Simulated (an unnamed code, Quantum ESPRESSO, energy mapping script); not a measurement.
# NiS: energy mapping under LDA+U (6 eV), QE, GBRV

Aim: the exchange couplings of NiS from the energies of a few collinear orders, and the ordering temperature that they give.

Main program and level: Quantum ESPRESSO 7.5; LDA with U = 6 eV on Ni d, ortho-atomic projectors; plane waves, U on orthogonalised atomic orbitals unless named otherwise, collinear spin, no spin–orbit coupling.

The database entry behind the starting cell differs from later determinations by our own check (about 0.4 % short), so it need not match the best structure at ambient conditions.

## 1. The starting structure

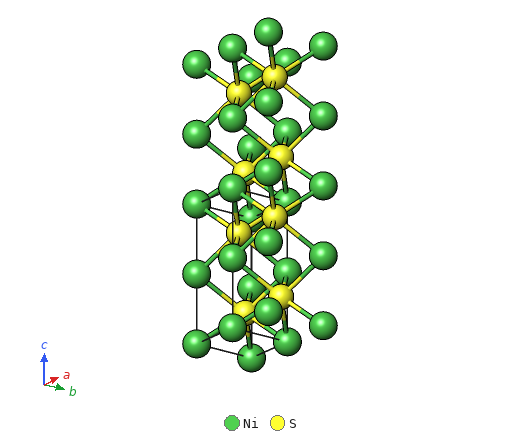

The cell as given, from a free direction (nickel green, sulfur yellow). 2×1×2 cells are drawn. Bonds to atoms that aren't drawn are left out. Some periodic images of atoms are drawn too.

The U corrects the self-interaction that lets semilocal functionals spread d and f electrons too far. Its value here is typed, not computed. These runs use Quantum ESPRESSO.

## 2. Parallel start in cell A (4 atoms)

Each cell gets its own parallel run on the same mesh, so that most of the mesh error cancels in the differences.

The potential files are GBRV's for LDA; pw.x takes the functional from them.

pw.in reads:

```
&control
  calculation = 'scf'
  prefix = 'pw'
  outdir = './tmp/'
  pseudo_dir = './pseudo/'
  verbosity = 'low'
/
&system
  ibrav = 0
  nat = 4
  ntyp = 2
  ecutwfc = 45
  ecutrho = 360
  nbnd = 38
  occupations = 'smearing'
  smearing = 'fd'
  degauss = 0.00367493
  nspin = 2
  starting_magnetization(1) = 0.1111
/
&electrons
  conv_thr = 1.0e-08
  electron_maxstep = 120
  mixing_beta = 0.3
  mixing_mode = 'plain'
/
ATOMIC_SPECIES
  Ni 58.6934 Ni.upf
  S 32.0600 S.upf
CELL_PARAMETERS angstrom
  3.42500000 0.00000000 0.00000000
  -1.71250000 2.96613701 0.00000000
  0.00000000 0.00000000 5.34000000
ATOMIC_POSITIONS crystal
  Ni 0.00000000 0.00000000 0.00000000
  Ni 0.00000000 0.00000000 0.50000000
  S 0.33333333 0.66666667 0.25000000
  S 0.66666667 0.33333333 0.75000000
K_POINTS automatic
  11 11 7 0 0 0
HUBBARD {ortho-atomic}
U Ni-3d 6
```

Run with:

```bash
> OMP_NUM_THREADS=1 mpirun -n 4 pw.x -nk 4 -in pw.in > pw.out
```

What it wrote:

```text
Program PWSCF v.7.5 starts
[...]
unit-cell volume          =     366.0915 (a.u.)^3
     number of atoms/cell      =            4
[...]
number of electrons       =        48.00
     number of Kohn-Sham states=           38
     kinetic-energy cutoff     =      45.0000  Ry
     charge density cutoff     =     360.0000  Ry
     scf convergence threshold =      1.0E-08
[...]
Exchange-correlation=  SLA  PZ   NOGX NOGC
[...]
Hubbard projectors: ortho-atomic
     Hubbard parameters of DFT+U (Dudarev formulation) in eV:
[...]
atomic species   magnetization
[...]
24 Sym. Ops., with inversion, found (12 have fractional translation)
[...]
number of k points=    64  Fermi-Dirac smearing, width (Ry)=  0.0037
[...]
Number of occupied Hubbard levels =   16.0000
     Atomic wfc used for Hubbard projectors are orthogonalized
[...]
iteration #  1     ecut=    45.00 Ry     beta= 0.30
[...]
Number of occupied Hubbard levels =    3.9541
     total energy              =    -706.03346340 Ry
     estimated scf accuracy    <      89.87250301 Ry
     total magnetization       =     1.51 Bohr mag/cell
     absolute magnetization    =     1.79 Bohr mag/cell
     iteration #  2     ecut=    45.00 Ry     beta= 0.30
[...]
total energy              =    -732.02658774 Ry
     estimated scf accuracy    <      33.27539347 Ry
     total magnetization       =     0.21 Bohr mag/cell
     absolute magnetization    =     0.24 Bohr mag/cell
     iteration #  3     ecut=    45.00 Ry     beta= 0.30
[...]
total energy              =    -732.97699754 Ry
     estimated scf accuracy    <       7.22026277 Ry
     total magnetization       =     0.41 Bohr mag/cell
     absolute magnetization    =     0.46 Bohr mag/cell
     iteration #  4     ecut=    45.00 Ry     beta= 0.30
[...]
total energy              =    -734.03176538 Ry
     estimated scf accuracy    <       0.84777725 Ry
     total magnetization       =     1.48 Bohr mag/cell
     absolute magnetization    =     1.51 Bohr mag/cell
     iteration #  5     ecut=    45.00 Ry     beta= 0.30
[...]
total energy              =    -733.61083869 Ry
     estimated scf accuracy    <       5.45344210 Ry
     total magnetization       =     0.41 Bohr mag/cell
     absolute magnetization    =     0.47 Bohr mag/cell
     iteration #  6     ecut=    45.00 Ry     beta= 0.30
[...]
total energy              =    -734.30831211 Ry
     estimated scf accuracy    <       0.09358617 Ry
     total magnetization       =     1.85 Bohr mag/cell
     absolute magnetization    =     1.85 Bohr mag/cell
     iteration #  7     ecut=    45.00 Ry     beta= 0.30
[...]
total energy              =    -734.16453603 Ry
     estimated scf accuracy    <       1.00123510 Ry
     total magnetization       =     2.59 Bohr mag/cell
     absolute magnetization    =     2.60 Bohr mag/cell
     iteration #  8     ecut=    45.00 Ry     beta= 0.30
[...]
total energy              =    -734.25749373 Ry
     estimated scf accuracy    <       0.01406402 Ry
     total magnetization       =     2.05 Bohr mag/cell
     absolute magnetization    =     2.05 Bohr mag/cell
     iteration #  9     ecut=    45.00 Ry     beta= 0.30
[...]
total energy              =    -734.25841285 Ry
     estimated scf accuracy    <       0.00520507 Ry
     total magnetization       =     2.19 Bohr mag/cell
     absolute magnetization    =     2.19 Bohr mag/cell
     iteration # 10     ecut=    45.00 Ry     beta= 0.30
[...]
total energy              =    -734.24537283 Ry
     estimated scf accuracy    <       0.00422662 Ry
     total magnetization       =     2.12 Bohr mag/cell
     absolute magnetization    =     2.13 Bohr mag/cell
[...]
total energy              =    -734.27080456 Ry
[...]
iteration # 22     ecut=    45.00 Ry     beta= 0.30
[...]
total energy              =    -734.27080485 Ry
     estimated scf accuracy    <       0.00000042 Ry
     total magnetization       =     3.39 Bohr mag/cell
     absolute magnetization    =     3.40 Bohr mag/cell
     iteration # 23     ecut=    45.00 Ry     beta= 0.30
[...]
total energy              =    -734.27080775 Ry
     estimated scf accuracy    <       0.00000034 Ry
     total magnetization       =     3.40 Bohr mag/cell
     absolute magnetization    =     3.41 Bohr mag/cell
     iteration # 24     ecut=    45.00 Ry     beta= 0.30
[...]
total energy              =    -734.27080717 Ry
     estimated scf accuracy    <       0.00000012 Ry
     total magnetization       =     3.40 Bohr mag/cell
     absolute magnetization    =     3.40 Bohr mag/cell
     iteration # 25     ecut=    45.00 Ry     beta= 0.30
[...]
total energy              =    -734.27080807 Ry
     estimated scf accuracy    <       0.00000005 Ry
     total magnetization       =     3.39 Bohr mag/cell
     absolute magnetization    =     3.40 Bohr mag/cell
     iteration # 26     ecut=    45.00 Ry     beta= 0.30
[...]
Magnetic moment per site  (integrated on atomic sphere of radius R)
     atom   1 (R=0.287)  charge= 16.3913  magn=  1.3568
     atom   2 (R=0.287)  charge= 16.3913  magn=  1.3568
     atom   3 (R=0.287)  charge=  4.0997  magn=  0.2347
     atom   4 (R=0.287)  charge=  4.0997  magn=  0.2347
     End of self-consistent calculation
     =================== HUBBARD OCCUPATIONS ===================
     ------------------------ ATOM    1 ------------------------
     Tr[ns(  1)] (up, down, total) =   4.90903  3.59045  8.49948
     Atomic magnetic moment for atom   1 =   1.31858
     SPIN  1
     eigenvalues:
       0.977  0.977  0.980  0.987  0.987
     eigenvectors (columns):
      -0.000  0.000 -1.000  0.000 -0.000
       0.407  0.698  0.000  0.558 -0.191
      -0.698  0.407  0.000 -0.191 -0.558
      -0.509  0.297  0.000  0.262  0.764
       0.297  0.509  0.000 -0.764  0.262
     occupation matrix ns (before diag.):
       0.980 -0.000 -0.000 -0.000 -0.000
      -0.000  0.981 -0.000  0.000 -0.005
      -0.000 -0.000  0.981 -0.005 -0.000
      -0.000  0.000 -0.005  0.984  0.000
[...]
SPIN  2
     eigenvalues:
[...]
eigenvectors (columns):
[...]
occupation matrix ns (before diag.):
[...]
------------------------ ATOM    2 ------------------------
     Tr[ns(  2)] (up, down, total) =   4.90903  3.59045  8.49948
     Atomic magnetic moment for atom   2 =   1.31858
     SPIN  1
     eigenvalues:
[...]
eigenvectors (columns):
[...]
occupation matrix ns (before diag.):
[...]
SPIN  2
     eigenvalues:
[...]
eigenvectors (columns):
[...]
occupation matrix ns (before diag.):
       0.968 -0.000 -0.000 -0.000 -0.000
      -0.000  0.558 -0.000  0.000  0.304
      -0.000 -0.000  0.558  0.304 -0.000
      -0.000  0.000  0.304  0.753  0.000
      -0.000  0.304 -0.000  0.000  0.753
     Number of occupied Hubbard levels =   16.9990
     Number of k-points >= 100: set verbosity='high' to print the bands.
     the Fermi energy is    12.4013 ev
!    total energy              =    -734.27080823 Ry
     estimated scf accuracy    <          1.2E-09 Ry
     smearing contrib. (-TS)   =      -0.00165263 Ry
     internal energy E=F+TS    =    -734.26915560 Ry
     The total energy is F=E-TS. E is the sum of the following terms:
     one-electron contribution =    -518.48198126 Ry
     hartree contribution      =     283.59024995 Ry
     xc contribution           =     -87.24597862 Ry
     ewald contribution        =    -412.40287968 Ry
     Hubbard energy            =       0.27143401 Ry
     total magnetization       =     3.39 Bohr mag/cell
     absolute magnetization    =     3.40 Bohr mag/cell
     convergence has been achieved in  26 iterations
=------------------------------------------------------------------------------=
   JOB DONE.
=------------------------------------------------------------------------------=
```

Wall time 1.9 min (4 MPI ranks of Intel Xeon 6975P-C (Granite Rapids), shared host); peak memory 0.62 GiB.

Spin moment in the sphere by atom:

```csv
atom,spin moment in the sphere (μB)
Ni1,1.36
Ni2,1.36
S3,0.23
S4,0.23
```

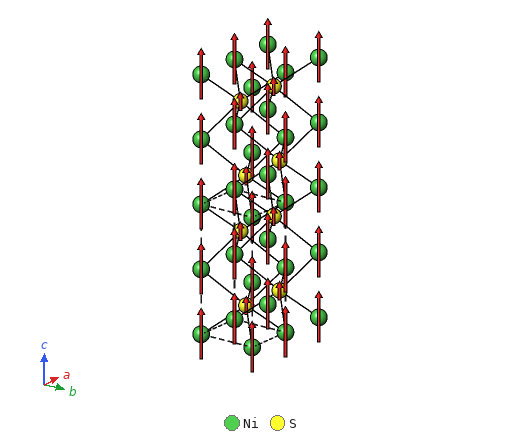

Spin moment in the sphere as arrows, the longest 1.36 μB. Up and down stand for the sign. Arrows give size and sign along the axis of quantisation, drawn up and down the page. Each arrow also spans its atom, so small moments look longer than they are. Bonds to atoms that aren't drawn are left out. 2×1×2 cells are drawn. Some periodic images of atoms are drawn too.

The run ends ferromagnetic.

## 3. Run 2 (compensated +−; cell A, 4 atoms)

This order reverses 2 of the 2 neighbours at 2.67 Å, counted for an average magnetic atom.

pw.in, as its differences from that of step 2:

```diff
@@ -10,6 +10,6 @@
   nat = 4
-  ntyp = 2
+  ntyp = 3
   ecutwfc = 45
   ecutrho = 360
-  nbnd = 38
+  nbnd = 36
   occupations = 'smearing'
@@ -19,2 +19,3 @@
   starting_magnetization(1) = 0.1111
+  starting_magnetization(2) = -0.1111
 /
@@ -27,3 +28,4 @@
 ATOMIC_SPECIES
-  Ni 58.6934 Ni.upf
+  Ni1 58.6934 Ni.upf
+  Ni2 58.6934 Ni.upf
   S 32.0600 S.upf
@@ -34,4 +36,4 @@
 ATOMIC_POSITIONS crystal
-  Ni 0.00000000 0.00000000 0.00000000
-  Ni 0.00000000 0.00000000 0.50000000
+  Ni1 0.00000000 0.00000000 0.00000000
+  Ni2 0.00000000 0.00000000 0.50000000
   S 0.33333333 0.66666667 0.25000000
@@ -41,2 +43,3 @@
 HUBBARD {ortho-atomic}
-U Ni-3d 6
+U Ni1-3d 6
+U Ni2-3d 6
```

What it wrote:

```text
[banner, memory and clock lines left out]
Program PWSCF v.7.5 starts
[...]
unit-cell volume          =     366.0915 (a.u.)^3
     number of atoms/cell      =            4
[...]
number of electrons       =        48.00
     number of Kohn-Sham states=           36
     kinetic-energy cutoff     =      45.0000  Ry
     charge density cutoff     =     360.0000  Ry
     scf convergence threshold =      1.0E-08
[...]
Exchange-correlation=  SLA  PZ   NOGX NOGC
[...]
Hubbard projectors: ortho-atomic
     Hubbard parameters of DFT+U (Dudarev formulation) in eV:
[...]
atomic species   magnetization
[...]
12 Sym. Ops., with inversion, found
[...]
number of k points=    94  Fermi-Dirac smearing, width (Ry)=  0.0037
[...]
Number of occupied Hubbard levels =   16.0000
     Atomic wfc used for Hubbard projectors are orthogonalized
[...]
iteration #  1     ecut=    45.00 Ry     beta= 0.30
[...]
Number of occupied Hubbard levels =    4.0580
     total energy              =    -706.47419440 Ry
     estimated scf accuracy    <      88.87715142 Ry
     total magnetization       =     0.01 Bohr mag/cell
     absolute magnetization    =     2.19 Bohr mag/cell
     iteration #  2     ecut=    45.00 Ry     beta= 0.30
[...]
total energy              =    -732.01088571 Ry
     estimated scf accuracy    <      32.79784571 Ry
     total magnetization       =     0.00 Bohr mag/cell
     absolute magnetization    =     0.19 Bohr mag/cell
     iteration #  3     ecut=    45.00 Ry     beta= 0.30
[...]
total energy              =    -732.99004950 Ry
     estimated scf accuracy    <       7.00427352 Ry
     total magnetization       =     0.00 Bohr mag/cell
     absolute magnetization    =     0.48 Bohr mag/cell
[...]
total energy              =    -734.31603144 Ry
[...]
iteration # 19     ecut=    45.00 Ry     beta= 0.30
[...]
total energy              =    -734.31603149 Ry
     estimated scf accuracy    <       0.00000003 Ry
     total magnetization       =    -0.00 Bohr mag/cell
     absolute magnetization    =     2.88 Bohr mag/cell
     iteration # 20     ecut=    45.00 Ry     beta= 0.30
[...]
Magnetic moment per site  (integrated on atomic sphere of radius R)
     atom   1 (R=0.287)  charge= 16.4038  magn=  1.2711
     atom   2 (R=0.287)  charge= 16.4038  magn= -1.2711
     atom   3 (R=0.287)  charge=  4.0940  magn= -0.0000
     atom   4 (R=0.287)  charge=  4.0940  magn= -0.0000
     End of self-consistent calculation
     =================== HUBBARD OCCUPATIONS ===================
     ------------------------ ATOM    1 ------------------------
     Tr[ns(  1)] (up, down, total) =   4.90219  3.62650  8.52869
     Atomic magnetic moment for atom   1 =   1.27569
     SPIN  1
     eigenvalues:
       0.978  0.978  0.979  0.984  0.984
     eigenvectors (columns):
       0.000  0.000 -1.000  0.000 -0.000
      -0.315  0.780  0.000  0.509 -0.183
[...]
occupation matrix ns (before diag.):
[...]
SPIN  2
     eigenvalues:
[...]
eigenvectors (columns):
[...]
occupation matrix ns (before diag.):
[...]
------------------------ ATOM    2 ------------------------
     Tr[ns(  2)] (up, down, total) =   3.62650  4.90219  8.52869
     Atomic magnetic moment for atom   2 =  -1.27569
     SPIN  1
     eigenvalues:
[...]
eigenvectors (columns):
[...]
occupation matrix ns (before diag.):
[...]
SPIN  2
     eigenvalues:
[...]
eigenvectors (columns):
[...]
occupation matrix ns (before diag.):
[...]
-0.000  0.000  0.003  0.982  0.000
      -0.000  0.003 -0.000  0.000  0.982
     Number of occupied Hubbard levels =   17.0574
     Number of k-points >= 100: set verbosity='high' to print the bands.
     the Fermi energy is    12.6011 ev
!    total energy              =    -734.31603152 Ry
     estimated scf accuracy    <          3.8E-09 Ry
     smearing contrib. (-TS)   =      -0.00000082 Ry
     internal energy E=F+TS    =    -734.31603070 Ry
     The total energy is F=E-TS. E is the sum of the following terms:
     one-electron contribution =    -518.78706327 Ry
     hartree contribution      =     283.84734480 Ry
     xc contribution           =     -87.24883343 Ry
     ewald contribution        =    -412.40287968 Ry
     Hubbard energy            =       0.27540088 Ry
     total magnetization       =     0.00 Bohr mag/cell
     absolute magnetization    =     2.88 Bohr mag/cell
     convergence has been achieved in  20 iterations
```

The job ended after 1.8 min (4 MPI ranks; peak memory 0.7 GiB; 7.1 min of CPU time).

Spin moment in the sphere by atom:

```
atom  spin moment in the sphere (μB)
 Ni1                            1.27
 Ni2                           -1.27
  S3                            0.00
  S4                            0.00
```

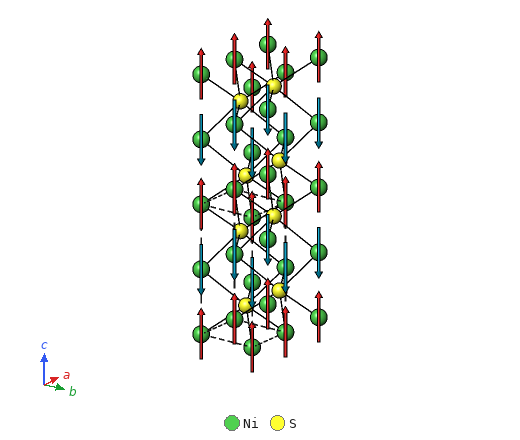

Spin moment in the sphere as arrows, the longest 1.27 μB. Up and down stand for the sign. Arrows give size and sign along the axis of quantisation, drawn up and down the page. The two directions have two colours. Bonds to atoms that aren't drawn are left out. 2×1×2 cells are drawn. Some periodic images of atoms are drawn too.

The run ends antiferromagnetic, 313.27 meV a magnetic atom below the parallel order of its cell.

## 4. Parallel start in cell B (8 atoms)

A new cell needs its own zero of energy.

pw.in reads:

```
&control
  calculation = 'scf'
  prefix = 'pw'
  outdir = './tmp/'
  pseudo_dir = './pseudo/'
  verbosity = 'low'
/
&system
  ibrav = 0
  nat = 8
  ntyp = 2
  ecutwfc = 45
  ecutrho = 360
  nbnd = 72
  occupations = 'smearing'
  smearing = 'fd'
  degauss = 0.00367493
  nspin = 2
  starting_magnetization(1) = 0.1111
/
&electrons
  conv_thr = 2.0e-08
  electron_maxstep = 120
  mixing_beta = 0.3
  mixing_mode = 'plain'
/
ATOMIC_SPECIES
  Ni 58.6934 Ni.upf
  S 32.0600 S.upf
CELL_PARAMETERS angstrom
  -3.42500000 0.00000000 0.00000000
  0.00000000 0.00000000 -5.34000000
  0.00000000 -5.93227402 0.00000000
ATOMIC_POSITIONS crystal
  Ni 0.50000000 0.00000000 0.50000000
  Ni 0.00000000 0.00000000 0.00000000
  Ni 0.50000000 0.50000000 0.50000000
  Ni 0.00000000 0.50000000 0.00000000
  S 0.50000000 0.75000000 0.16666667
  S 0.00000000 0.75000000 0.66666667
  S 0.00000000 0.25000000 0.33333333
  S 0.50000000 0.25000000 0.83333333
K_POINTS automatic
  10 7 6 0 0 0
HUBBARD {ortho-atomic}
U Ni-3d 6
```

What it wrote:

```text
Program PWSCF v.7.5 starts
[...]
unit-cell volume          =     732.1830 (a.u.)^3
     number of atoms/cell      =            8
[...]
number of electrons       =        96.00
     number of Kohn-Sham states=           72
     kinetic-energy cutoff     =      45.0000  Ry
     charge density cutoff     =     360.0000  Ry
     scf convergence threshold =      2.0E-08
[...]
Exchange-correlation=  SLA  PZ   NOGX NOGC
[...]
total energy              =   -1465.94608378 Ry
     estimated scf accuracy    <      14.35371931 Ry
     total magnetization       =     0.82 Bohr mag/cell
     absolute magnetization    =     0.92 Bohr mag/cell
     iteration #  4     ecut=    45.00 Ry     beta= 0.30
[...]
total energy              =   -1468.05086633 Ry
     estimated scf accuracy    <       1.68640166 Ry
     total magnetization       =     2.93 Bohr mag/cell
     absolute magnetization    =     3.00 Bohr mag/cell
     iteration #  5     ecut=    45.00 Ry     beta= 0.30
```

Wall time 2.7 min (4 MPI ranks); peak memory 1.9 GiB.

The run was stopped unfinished when the time set aside for it ran out, so what it printed is not taken as a result.

## 5. From energies to couplings

Each energy difference is a sum of couplings weighted by the pairs that the order reverses. A few near shells are fitted to the differences by least squares. Energies are those extrapolated to zero occupation width, not the free energies F.

The orders side by side; each is measured from the parallel order in the same cell and on the same mesh:

```
                   order  atoms  energy (meV a magnetic atom)  moments (μB)  moments kept as typed  opposed neighbours at 2.67 Å
      parallel in cell A      4                          0.00          1.36                    yes                             0
compensated +− in cell A      4                       -313.27          1.27                    yes                             2
```

Couplings from the energies, with E = −Σ J e·e over ordered pairs:

```
 pair  distance (Å)  neighbours  J (meV)
Ni–Ni          2.67           2    -78.3
```

These orders cannot tell some unfitted shells from fitted ones: the value at 2.67 Å holds J(2.67) + 6 J(4.34); other unfitted shells add to the values wholly or in part. No temperature is drawn.

Limits of this fit: one energy difference fixes this value, which holds the part of every shell that the order reverses; some orders are gapless and others have a gap; 1 of the orders did not finish or lost their signs.

## 6. Outcome

| Property | Result |
| --- | --- |
| lowest order tried | compensated +− in cell A |
| largest fitted value (a combination of shells), Ni–Ni at 2.67 Å | -78.3 meV |

**Reading.** Of the orders tried, NiS prefers the order “compensated +− in cell A” under LDA+U (6 eV), QE, GBRV, with 2 of 2 neighbours at 2.67 Å opposed. Orders that were not tried, spirals among them, may lie lower. The largest fitted value is -78 meV, at 2.67 Å. It is a combination of shells that these orders cannot split, so neither its size nor its sign can be laid on that pair alone. The orders also reverse pairs at 4.34 Å, which are not fitted, so the fitted values hold their part too. No fitted order reverses the pairs at 3.42 and 5.34 Å, so their coupling is unknown and is set to zero in the model. 1 energy difference fixes 1 coupling with none to spare, so the fit tests nothing. In the fitted orders moments change by up to 6.3 % against the parallel run of the same cell, so the mapping is rough. With a near shell that the orders cannot separate, no temperature is given. The fit is in doubt: some orders are gapless and others have a gap. The couplings are then rough, the small ones most of all.

1 further run of the session is left out of this account and of its counts and ranges: runs hit by known faults of a program or its files, repeats, responses too ill-conditioned to give a U, cells squeezed past sense, harmless faults, or fits whose shells could not be counted again from the structure.

[Logs and program files are shortened in this print: banners, set-up blocks, solver, clock and traceback lines can be left out without a mark of their own.]

[Logs are printed without paths, hosts, clocks, repeated set-up lines and the standing remarks that a program may print on its own settings, such as how far it seeks lower states.]

[Hosts, paths, dates, database ids (printed as entryN), source tags and the programs' standing remarks are cut or masked in the printed files.]

[Where a cell is said to come from a database of computed structures, the database is the Materials Project.]
